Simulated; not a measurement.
# Formation energy of H_i in Li₂CdCl₄

An H interstitial, placed behind a Cl atom, on its antibonding side (H_i) in Li₂CdCl₄ (Imma), in a supercell of 56 atoms. The energies are r²SCAN results of an electronic-structure code, at geometries from PBEsol. Formation energies are given with chemical potentials of the pure elements. Each straight piece belongs to one charge state, whose charge is the slope; dots mark the transition levels.

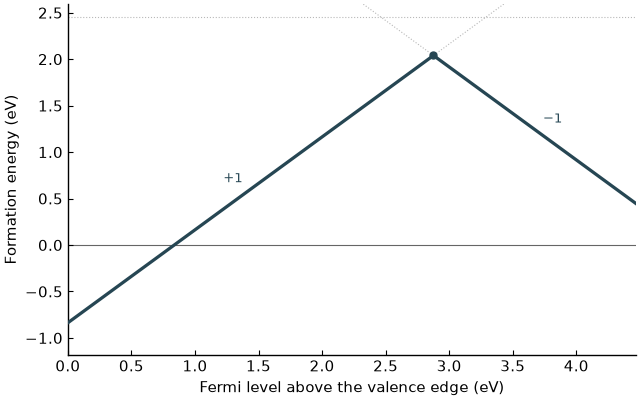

**Which charge state is the lowest with the Fermi level 1.8 eV above the valence edge, and what does the defect cost there?** +1, at 0.96 eV.

**Where is the level ε(+1/−1)?** 2.88 eV above the valence edge, which is 1.59 eV below the conduction edge.

Where a line runs below zero the crystal would take up the defect until the Fermi level has moved. Charge states from +1 to −1 were run. Only this site was run; in some charge states another one may be lower. Charged states carry corrections for the periodic images and the potential's zero, of up to 0.29 eV. The gap is 4.47 eV in r²SCAN, as a rule still less than the measured one. The chemical potential of H is that of the pure element; where a compound with the host's elements holds it more firmly, the true limit is lower, which raises all these energies alike and leaves the levels alone. The host's structure is taken as given; whether Li₂CdCl₄ has it at room conditions isn't tested.

Values given without a source come from calculations.

Wall times in the study that this comes from, which may hold more runs than are used here, all on 4 threads of Arm Neoverse V2, shared host:

| run | level | formula | atoms | charge | k-mesh | cutoff | wall time |
| --- | --- | --- | --- | --- | --- | --- | --- |
| SCF | r2SCAN | Li16Cd8HCl32 | 57 | -1 | 1×1×1 | 500 eV | 36 s |
| SCF and fields at the nuclei | r2SCAN, spin-polarised | Li16Cd8HCl32 | 57 | 0 | 1×1×1 | 500 eV | 1.8 min |
| SCF | r2SCAN | Li16Cd8HCl32 | 57 | +1 | 1×1×1 | 500 eV | 34 s |
| SCF | r2SCAN | Li2CdCl4 | 56 | 0 | 1×1×1 | 500 eV | 26 s |
| SCF and bands | r2SCAN | Li2CdCl4 | 14 | 0 | 5×5×5 | 500 eV | 37 s |
| place-levels (post-processing) | r2SCAN | Li16Cd8HCl32 | 57 | 0 | – | – | 0.18 s |

Each time is that of one step. Some steps read the files of earlier runs, which need not all be listed here.
